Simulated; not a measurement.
# Relaxation around a Ti interstitial in TiO₂

A Ti interstitial in TiO₂, a crystal with space group Pbcn: charge state +1, in a supercell of 97 atoms whose total spin moment was set to 1 μB. The atoms were relaxed with r²SCAN.

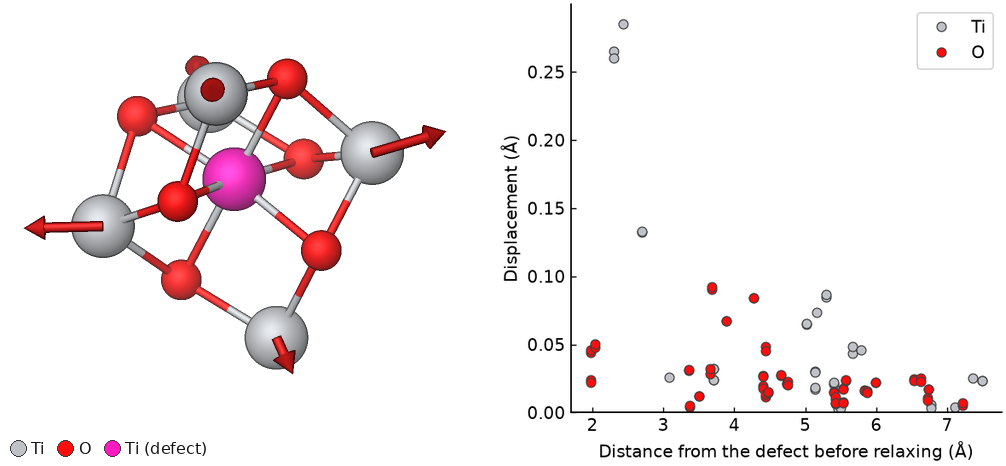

Left: the surroundings of the defect before relaxing, with arrows 5 times as long as the displacements. Right: how far each other atom moves.

The nearest neighbours of the Ti atom are six O. Their distance from it shrinks from 1.99 to 1.98 Å on average. The largest displacement of another atom is 0.29 Å; beyond 4.5 Å, half the shortest distance between a defect and its periodic image, no atom moves by more than 0.09 Å.

Run time: 14 s on 1 × NVIDIA GB200 (shared by up to 2 runs) with 32 threads of Arm Neoverse V2, shared host (relaxation of atoms, r2SCAN, spin-polarised, Ti33O64, 97 atoms, charge +1, k-mesh 1×1×1, cutoff 500 eV).
